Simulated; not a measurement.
# AlGaHO (doublet): correlated methods under varied settings

Aim: run AlGaHO (doublet) at one geometry under a spread of methods and options, and see what each costs and gives.

Program: an electronic-structure code, Gaussian basis. Level of theory: the settings change from run to run. These are calculated values, not measurements.

23 further runs of the same task are left out: 3 for a known fault of the program, 8 that didn't finish, 12 set aside as unsound or not needed.

## (1) What is computed

The geometry is a PBE0/def2-TZVP stationary point (not a proven minimum). No spin-orbit coupling is included. The filled d shell of Ga may be among the frozen orbitals whatever the setting's name suggests; the logs give the count.

4 atoms, charge 0, spin multiplicity 2.

Atoms are counted from 1 here; the program's logs count them from 0.

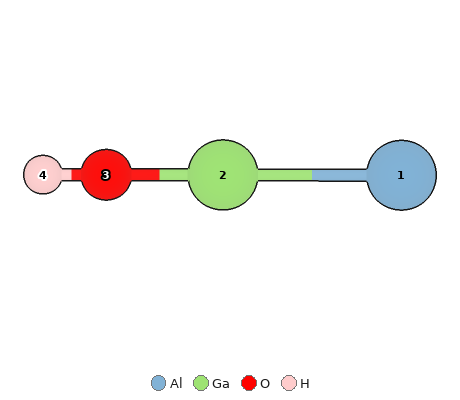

The geometry (aluminium light blue, gallium green, oxygen red, hydrogen pink); atoms are numbered from 1 in the order of the file.

## (2) NEVPT4(SD)(7,5)/STO-3G

Contents of in.yaml:

```yaml
crystal:
  periodic: [false, false, false]
  atoms:
    - {symbol: Al, position_ang: [0.000000, 0.000000, -3.127100]}
    - {symbol: Ga, position_ang: [0.000000, 0.000000, -0.444100]}
    - {symbol: O, position_ang: [0.000000, 0.000000, 1.309800]}
    - {symbol: H, position_ang: [0.000000, 0.000000, 2.261400]}
basis:
  gaussian: {orbitals: STO-3G}
magnetization: {spin_polarized: false, initial_magnetization: 1}
correlation: {method: fic_nevpt4_sd, electrons: valence, active_space: {window: {electrons: 7, orbitals: 5}}}
```

Launch:

```sh
$ dft run in.yaml --threads 1 --pin off --events-out ev --progress --plain --max-ram 2393MiB
```

Log:

```text
Functional definition: HF
  name "HF"
  cite "Fock, Z. Phys. 61, 126 (1930) doi:10.1007/BF01340294"
  parent pbe
  exchange = exact_x
  correlation = 0
351 factors; integrals over basis functions are off by at most 1.8e-4 eV
mean field evaluation 1: about -60246.4193 eV, gradient 2.8e1 eV
mean field evaluation 2: about -60246.4715 eV, gradient 2.8e1 eV
mean field evaluation 4: about -60250.8731 eV, gradient 4.3e0 eV
mean field evaluation 8: about -60251.2513 eV, gradient 2.3e-1 eV
mean field evaluation 16: about -60251.2541 eV, gradient 2.7e-2 eV
mean field evaluation 32: about -60251.2660 eV, gradient 6.7e-3 eV
mean field evaluation 64: about -60254.0540 eV, gradient 6.2e-5 eV
mean field evaluation 96: about -60253.9230 eV, gradient 2.6e-1 eV
mean field evaluation 128: about -60253.6106 eV, gradient 2.1e-1 eV
mean field evaluation 160: about -60254.0462 eV, gradient 9.8e-2 eV
mean field evaluation 192: about -60253.2401 eV, gradient 7.4e0 eV
mean field evaluation 224: about -60251.1931 eV, gradient 2.3e-1 eV
mean field -60254.05401893 eV, -2214.2956435309 hartree, gradient 1.1e-6 eV, S^2 0.750000; 22 other end points of the search recorded, 0 dependent functions left out
reference -60254.05401893 eV, -2214.2956435309 hartree; 27, 26 occupied and 6, 7 virtual orbitals, 351 factors
state -60255.34088842 eV, -2214.3429351124 hartree
state -60255.34088842 eV, -2214.3429351124 hartree; corrected -60258.06101218 eV, -2214.4428978170 hartree
Total energy: -60258.06101218 eV, -2214.4428978170 hartree
```

Wall time 7 s (1 thread of Arm Neoverse V2, shared host).

From the report: 22 determinants; active occupations 1.99, 1.99, 1.01, 1.01, 1.00.

## (3) CISD/def2-SVP

Changes to in.yaml since step 2:

```diff
@@ -8,4 +8,4 @@
 basis:
-  gaussian: {orbitals: STO-3G}
+  gaussian: {orbitals: def2-SVP, point_charges: [{charge: -0.50, position_ang: [3.974, 0.335, 0.738]}]}
 magnetization: {spin_polarized: false, initial_magnetization: 1}
-correlation: {method: fic_nevpt4_sd, electrons: valence, active_space: {window: {electrons: 7, orbitals: 5}}}
+correlation: {active_space: {ras: {orbitals: [6, 1, 42], electrons: 13, max_holes: 2, max_particles: 2}, fixed_orbitals: true}}
```

The command is unchanged.

Log:

```text
Functional definition: HF
  name "HF"
  cite "Fock, Z. Phys. 61, 126 (1930) doi:10.1007/BF01340294"
  parent pbe
  exchange = exact_x
  correlation = 0
658 factors; integrals over basis functions are off by at most 1.0e-3 eV
mean field evaluation 1: about -60955.8486 eV, gradient 3.8e1 eV
mean field evaluation 2: about -60955.8504 eV, gradient 3.8e1 eV
mean field evaluation 4: about -60959.0836 eV, gradient 2.2e0 eV
mean field evaluation 8: about -60959.1165 eV, gradient 1.2e-3 eV
mean field evaluation 16: about -60959.0990 eV, gradient 5.0e-1 eV
mean field evaluation 32: about -60959.0623 eV, gradient 2.7e-1 eV
mean field evaluation 64: about -60957.5341 eV, gradient 2.2e0 eV
mean field -60959.11649303 eV, -2240.2062115455 hartree, gradient 1.9e-6 eV, S^2 0.750000; 6 other end points of the search recorded, 0 dependent functions left out
reference -60959.11649303 eV, -2240.2062115455 hartree; 27, 26 occupied and 42, 43 virtual orbitals, 658 factors
state -60965.61232521 eV, -2240.4449289753 hartree
Total energy: -60965.61232521 eV, -2240.4449289753 hartree
```

Run time: 12 s. Hardware: 1 thread of Arm Neoverse V2, shared host.

From the report: 165,487 determinants.

## (4) HF/6-31G

Contents of in.yaml:

```yaml
crystal:
  periodic: [false, false, false]
  atoms:
    - {symbol: Al, position_ang: [0.000000, 0.000000, -3.127100]}
    - {symbol: Ga, position_ang: [0.000000, 0.000000, -0.444100]}
    - {symbol: O, position_ang: [0.000000, 0.000000, 1.309800]}
    - {symbol: H, position_ang: [0.000000, 0.000000, 2.261400]}
basis:
  gaussian: {orbitals: 6-31G}
magnetization: {spin_polarized: false, initial_magnetization: 1}
hamiltonian: {xc: hf}
output: {orbitals: {seedname: orbitals}}
```

Same command.

Log:

```text
Functional definition: HF
  name "HF"
  cite "Fock, Z. Phys. 61, 126 (1930) doi:10.1007/BF01340294"
  parent pbe
  exchange = exact_x
  correlation = 0
500 factors; integrals over basis functions are off by at most 3.0e-4 eV
mean field evaluation 1: about -60956.3466 eV, gradient 3.9e1 eV
mean field evaluation 2: about -60956.3842 eV, gradient 3.9e1 eV
mean field evaluation 4: about -60959.8379 eV, gradient 2.2e0 eV
mean field evaluation 8: about -60959.8695 eV, gradient 2.3e-1 eV
mean field evaluation 16: about -60959.5815 eV, gradient 3.5e0 eV
mean field evaluation 32: about -60958.0921 eV, gradient 1.1e0 eV
mean field -60959.86971654 eV, -2240.2338919991 hartree, gradient 2.3e-5 eV, S^2 0.750000; 0 other end points of the search recorded, 0 dependent functions left out
reference -60959.86971654 eV, -2240.2338919991 hartree; 27, 26 occupied and 26, 27 virtual orbitals, 500 factors
Total energy: -60959.86971654 eV, -2240.2338919991 hartree
```

Run time: 0.81 s. Hardware: 1 thread of Arm Neoverse V2, shared host.

## (5) CCSD on ROHF/cc-pVDZ

Changes to in.yaml since step 4:

```diff
@@ -8,5 +8,5 @@
 basis:
-  gaussian: {orbitals: 6-31G}
+  gaussian: {orbitals: cc-pVDZ, point_charges: [{charge: 1.00, position_ang: [3.703, 0.035, 0.079]}]}
 magnetization: {spin_polarized: false, initial_magnetization: 1}
-hamiltonian: {xc: hf}
-output: {orbitals: {seedname: orbitals}}
+correlation: {method: ccsd, electrons: outside_noble_gas}
+scf: {lower_state_search: light}
```

Launched as before.

Log, shortened:

```text
Functional definition: HF
  name "HF"
  cite "Fock, Z. Phys. 61, 126 (1930) doi:10.1007/BF01340294"
  parent pbe
[...]
677 factors; integrals over basis functions are off by at most 1.4e-3 eV
[...]
mean field -60969.25385103 eV, -2240.5787525807 hartree, gradient 2.4e-6 eV, S^2 0.750000; 12 other end points of the search recorded, 0 dependent functions left out
[...]
determinant -60969.25385103 eV, -2240.5787525807 hartree, with singles and doubles -60977.67123977 eV, -2240.8880859114 hartree
determinant -60968.86962563 eV, -2240.5646325576 hartree, with singles and doubles -60977.34048949 eV, -2240.8759310628 hartree
determinant -60967.05797256 eV, -2240.4980555354 hartree, with singles and doubles -60975.76936581 eV, -2240.8181933326 hartree
determinant -60966.58788621 eV, -2240.4807801808 hartree, with singles and doubles -60975.06850353 eV, -2240.7924371187 hartree
determinant -60966.06992439 eV, -2240.4617454349 hartree, with singles and doubles -60974.78633950 eV, -2240.7820677818 hartree
determinant -60965.86497437 eV, -2240.4542136607 hartree, with singles and doubles -60974.42314543 eV, -2240.7687206462 hartree
determinant -60969.25385103 eV, -2240.5787525807 hartree, with singles and doubles -60977.67181159 eV, -2240.8881069256 hartree
determinant -60968.86962563 eV, -2240.5646325576 hartree, with singles and doubles -60977.34060368 eV, -2240.8759352594 hartree
20 core orbitals not correlated, not the lowest: weight in the atoms' cores, before any rotation towards them, 0.747 or more for the frozen orbitals, at most 0.249 for the correlated occupied ones
reference -60969.25385103 eV, -2240.5787525807 hartree; 7, 6 occupied and 37, 38 virtual orbitals, 677 factors
second order -7.66770539 eV of doubles, -0.03099754 eV of singles
cycle   1  -8.41796532 eV  change   -4.8e-6 eV  update   3.2e-6
Total energy: -60977.67181634 eV, -2240.8881071002 hartree
```

It took 16 s on 1 thread of Arm Neoverse V2, shared host.

From the report: correlation -8.4180 eV; T1 0.025; largest double amplitude 0.07.

## (6) HF/cc-pVDZ

Contents of in.yaml:

```yaml
crystal:
  periodic: [false, false, false]
  atoms:
    - {symbol: Al, position_ang: [0.000000, 0.000000, -3.127100]}
    - {symbol: Ga, position_ang: [0.000000, 0.000000, -0.444100]}
    - {symbol: O, position_ang: [0.000000, 0.000000, 1.309800]}
    - {symbol: H, position_ang: [0.000000, 0.000000, 2.261400]}
basis:
  gaussian: {orbitals: cc-pVDZ}
magnetization: {spin_polarized: false, initial_magnetization: 1}
hamiltonian: {xc: hf}
accuracy: high
output: {orbitals: {seedname: orbitals}}
```

Same command.

Log:

```text
Functional definition: HF
  name "HF"
  cite "Fock, Z. Phys. 61, 126 (1930) doi:10.1007/BF01340294"
  parent pbe
  exchange = exact_x
  correlation = 0
1249 factors; integrals over basis functions are off by at most 4.4e-9 eV
mean field evaluation 1: about -60965.4567 eV, gradient 3.9e1 eV
mean field evaluation 2: about -60965.4674 eV, gradient 3.9e1 eV
mean field evaluation 4: about -60968.8390 eV, gradient 2.2e0 eV
mean field evaluation 8: about -60968.8722 eV, gradient 1.9e-1 eV
mean field evaluation 16: about -60896.0815 eV, gradient 2.0e2 eV
mean field -60968.87290291 eV, -2240.5647529955 hartree, gradient 3.6e-8 eV, S^2 0.750000; 0 other end points of the search recorded, 0 dependent functions left out
reference -60968.87290291 eV, -2240.5647529955 hartree; 27, 26 occupied and 37, 38 virtual orbitals, 1249 factors
Total energy: -60968.87290291 eV, -2240.5647529955 hartree
```

Run time: 2.2 s. Hardware: 1 thread of Arm Neoverse V2, shared host.

## (7) CASCI(1,5)/STO-3G

Changes to in.yaml since step 6:

```diff
@@ -8,6 +8,5 @@
 basis:
-  gaussian: {orbitals: cc-pVDZ}
+  gaussian: {orbitals: STO-3G}
 magnetization: {spin_polarized: false, initial_magnetization: 1}
-hamiltonian: {xc: hf}
+correlation: {active_space: {window: {electrons: 1, orbitals: 5}, fixed_orbitals: true}}
 accuracy: high
-output: {orbitals: {seedname: orbitals}}
```

Same command.

Log, shortened:

```text
Functional definition: HF
  name "HF"
  cite "Fock, Z. Phys. 61, 126 (1930) doi:10.1007/BF01340294"
  parent pbe
[...]
495 factors; integrals over basis functions are off by at most 6.2e-9 eV
[...]
mean field -60254.05426688 eV, -2214.2956526431 hartree, gradient 9.1e-8 eV, S^2 0.750000; 21 other end points of the search recorded, 0 dependent functions left out
reference -60254.05426688 eV, -2214.2956526431 hartree; 27, 26 occupied and 6, 7 virtual orbitals, 495 factors
state -60254.05426688 eV, -2214.2956526431 hartree
Total energy: -60254.05426688 eV, -2214.2956526431 hartree
```

Wall time 3.1 s (1 thread of Arm Neoverse V2, shared host).

From the report: 2 determinants; active occupations 1.00, 0.00, 0.00, 0.00, 0.00. With so small a space the active step adds no correlation: the energy is the mean field's.

## (8) BCCD on UHF/6-31G

Contents of in.yaml:

```yaml
crystal:
  periodic: [false, false, false]
  atoms:
    - {symbol: Al, position_ang: [0.000000, 0.000000, -3.127100]}
    - {symbol: Ga, position_ang: [0.000000, 0.000000, -0.444100]}
    - {symbol: O, position_ang: [0.000000, 0.000000, 1.309800]}
    - {symbol: H, position_ang: [0.000000, 0.000000, 2.261400]}
basis:
  gaussian: {orbitals: 6-31G, point_charges: [{charge: 1.00, position_ang: [3.368, 0.578, 0.740]}]}
magnetization: {spin_polarized: true, initial_magnetization: 1}
correlation: {method: bccd, electrons: outside_noble_gas}
```

The command is unchanged.

Log, shortened:

```text
Functional definition: HF
  name "HF"
  cite "Fock, Z. Phys. 61, 126 (1930) doi:10.1007/BF01340294"
  parent pbe
[...]
500 factors; integrals over basis functions are off by at most 3.0e-4 eV
[...]
mean field -60960.41027641 eV, -2240.2537572081 hartree, gradient 1.1e-6 eV, S^2 0.792446; 16 other end points of the search recorded, 0 dependent functions left out
determinant -60960.41027641 eV, -2240.2537572081 hartree, with singles and doubles -60965.93776109 eV, -2240.4568885233 hartree
determinant -60959.91875612 eV, -2240.2356941705 hartree, with singles and doubles -60965.51183779 eV, -2240.4412361306 hartree
determinant -60958.81625014 eV, -2240.1951778230 hartree, with singles and doubles -60964.29776374 eV, -2240.3966197321 hartree
determinant -60958.08009403 eV, -2240.1681245849 hartree, with singles and doubles -60963.48721503 eV, -2240.3668326166 hartree
[...]
determinant -60957.73864612 eV, -2240.1555766057 hartree, with singles and doubles -60963.18634089 eV, -2240.3557756960 hartree
determinant -60957.32008360 eV, -2240.1401947168 hartree, with singles and doubles -60963.14548167 eV, -2240.3542741472 hartree
determinant -60960.41027641 eV, -2240.2537572081 hartree, with singles and doubles -60965.94101791 eV, -2240.4570082090 hartree
determinant -60959.91875612 eV, -2240.2356941705 hartree, with singles and doubles -60965.51257527 eV, -2240.4412632326 hartree
20 core orbitals not correlated, not the lowest: weight in the atoms' cores, before any rotation towards them, 0.862 or more for the frozen orbitals, at most 0.125 for the correlated occupied ones
reference -60960.41027641 eV, -2240.2537572081 hartree; 7, 6 occupied and 26, 27 virtual orbitals, 500 factors
second order -4.90374104 eV of doubles, -0.00000000 eV of singles
cycle   1  -5.50632332 eV  change    2.4e-2 eV  update   1.7e-2
[...]
cycle  12  -5.50578400 eV  change   -8.0e-7 eV  update   1.2e-5
Total energy: -60965.91606042 eV, -2240.4560910381 hartree
```

Run time: 11 s. Hardware: 1 thread of Arm Neoverse V2, shared host.

From the report: ⟨S²⟩ of the determinant 0.792 (pure doublet: 0.75); correlation -5.5058 eV; largest double amplitude 0.08.

## (9) HF/cc-pVDZ

Contents of in.yaml:

```yaml
crystal:
  periodic: [false, false, false]
  atoms:
    - {symbol: Al, position_ang: [0.000000, 0.000000, -3.127100]}
    - {symbol: Ga, position_ang: [0.000000, 0.000000, -0.444100]}
    - {symbol: O, position_ang: [0.000000, 0.000000, 1.309800]}
    - {symbol: H, position_ang: [0.000000, 0.000000, 2.261400]}
basis:
  gaussian: {orbitals: cc-pVDZ}
magnetization: {spin_polarized: false, initial_magnetization: 1}
hamiltonian: {xc: hf}
output: {orbitals: {seedname: orbitals}}
```

Same command.

Log:

```text
Functional definition: HF
  name "HF"
  cite "Fock, Z. Phys. 61, 126 (1930) doi:10.1007/BF01340294"
  parent pbe
  exchange = exact_x
  correlation = 0
677 factors; integrals over basis functions are off by at most 1.4e-3 eV
mean field evaluation 1: about -60965.4584 eV, gradient 3.9e1 eV
mean field evaluation 2: about -60965.4673 eV, gradient 3.9e1 eV
mean field evaluation 4: about -60968.8384 eV, gradient 2.2e0 eV
mean field evaluation 8: about -60968.8719 eV, gradient 1.9e-1 eV
mean field evaluation 16: about -60963.5746 eV, gradient 3.9e1 eV
mean field -60968.87260168 eV, -2240.5647419257 hartree, gradient 2.0e-5 eV, S^2 0.750000; 0 other end points of the search recorded, 0 dependent functions left out
reference -60968.87260168 eV, -2240.5647419257 hartree; 27, 26 occupied and 37, 38 virtual orbitals, 677 factors
Total energy: -60968.87260168 eV, -2240.5647419257 hartree
```

Wall time 1.1 s (1 thread of Arm Neoverse V2, shared host).

## (10) MP2 on UHF/6-31G

Changes to in.yaml since step 9:

```diff
@@ -8,5 +8,6 @@
 basis:
-  gaussian: {orbitals: cc-pVDZ}
-magnetization: {spin_polarized: false, initial_magnetization: 1}
-hamiltonian: {xc: hf}
-output: {orbitals: {seedname: orbitals}}
+  gaussian: {orbitals: 6-31G}
+magnetization: {spin_polarized: true, initial_magnetization: 1}
+correlation: {method: mp2, electrons: outside_noble_gas}
+accuracy: high
+output: {forces: true}
```

The command is unchanged.

Log, shortened:

```text
Functional definition: HF
  name "HF"
  cite "Fock, Z. Phys. 61, 126 (1930) doi:10.1007/BF01340294"
  parent pbe
[...]
925 factors; integrals over basis functions are off by at most 2.0e-8 eV
[...]
mean field -60959.88282809 eV, -2240.2343738396 hartree, gradient 4.7e-8 eV, S^2 0.753383; 7 other end points of the search recorded, 0 dependent functions left out
20 core orbitals not correlated, not the lowest: weight in the atoms' cores, before any rotation towards them, 0.870 or more for the frozen orbitals, at most 0.116 for the correlated occupied ones
reference -60959.88282809 eV, -2240.2343738396 hartree; 7, 6 occupied and 26, 27 virtual orbitals, 925 factors
second order -4.90738834 eV of doubles, -0.00000000 eV of singles
[...]
Total energy: -60964.79021643 eV, -2240.4147170347 hartree
Atom 0 at     0.000000     0.000000    -3.127100 Å, force     0.000000     0.000000    -0.739716 eV/Å
Atom 1 at     0.000000     0.000000    -0.444100 Å, force     0.000000    -0.000000     0.616812 eV/Å
Atom 2 at     0.000000     0.000000     1.309800 Å, force    -0.000000     0.000000    -0.425093 eV/Å
Atom 3 at     0.000000     0.000000     2.261400 Å, force    -0.000000    -0.000000     0.547997 eV/Å
Dipole moment:     0.000000    -0.000000     0.479991 e Å
```

It took 4.6 s on 1 thread of Arm Neoverse V2, shared host.

From the report: ⟨S²⟩ of the determinant 0.753 (pure doublet: 0.75).

## (11) All runs side by side

Where basis and cores are those of an earlier UCCSDT(Q)/cc-pVDZ run (-60977.5976 eV), and the state is the same kind, the miss against it is given.

```
                                       level         correlated  functions  energy (eV)  from UCCSDT(Q) (meV)    time
                      NEVPT4(SD)(7,5)/STO-3G            valence         33  -60258.0610                           7 s
       CISD/def2-SVP (beside a point charge)  outside noble gas         69  -60965.6123                          12 s
                                    HF/6-31G                            53  -60959.8697                        0.81 s
CCSD on ROHF/cc-pVDZ (beside a point charge)  outside noble gas         64  -60977.6718                          16 s
                                  HF/cc-pVDZ                            64  -60968.8729                8724.7   2.2 s
                           CASCI(1,5)/STO-3G                            33  -60254.0543                         3.1 s
   BCCD on UHF/6-31G (beside a point charge)  outside noble gas         53  -60965.9161                          11 s
                                  HF/cc-pVDZ                            64  -60968.8726                8725.0   1.1 s
                            MP2 on UHF/6-31G  outside noble gas         53  -60964.7902                         4.6 s
```

## (12) Summary of results

| quantity | value |
| --- | --- |
| runs | 9 |
| quickest | HF/6-31G, 0.81 s |
| slowest | CCSD on ROHF/cc-pVDZ (beside a point charge), 16 s |

In words: Total energies in different bases, with other cores or another treatment of relativity can't be set against each other. CCSD on ROHF/cc-pVDZ (beside a point charge) took 19 times as long as HF/6-31G; the jobs differ in more than the method. Hartree-Fock, CASSCF and CASCI lack dynamic correlation by design.
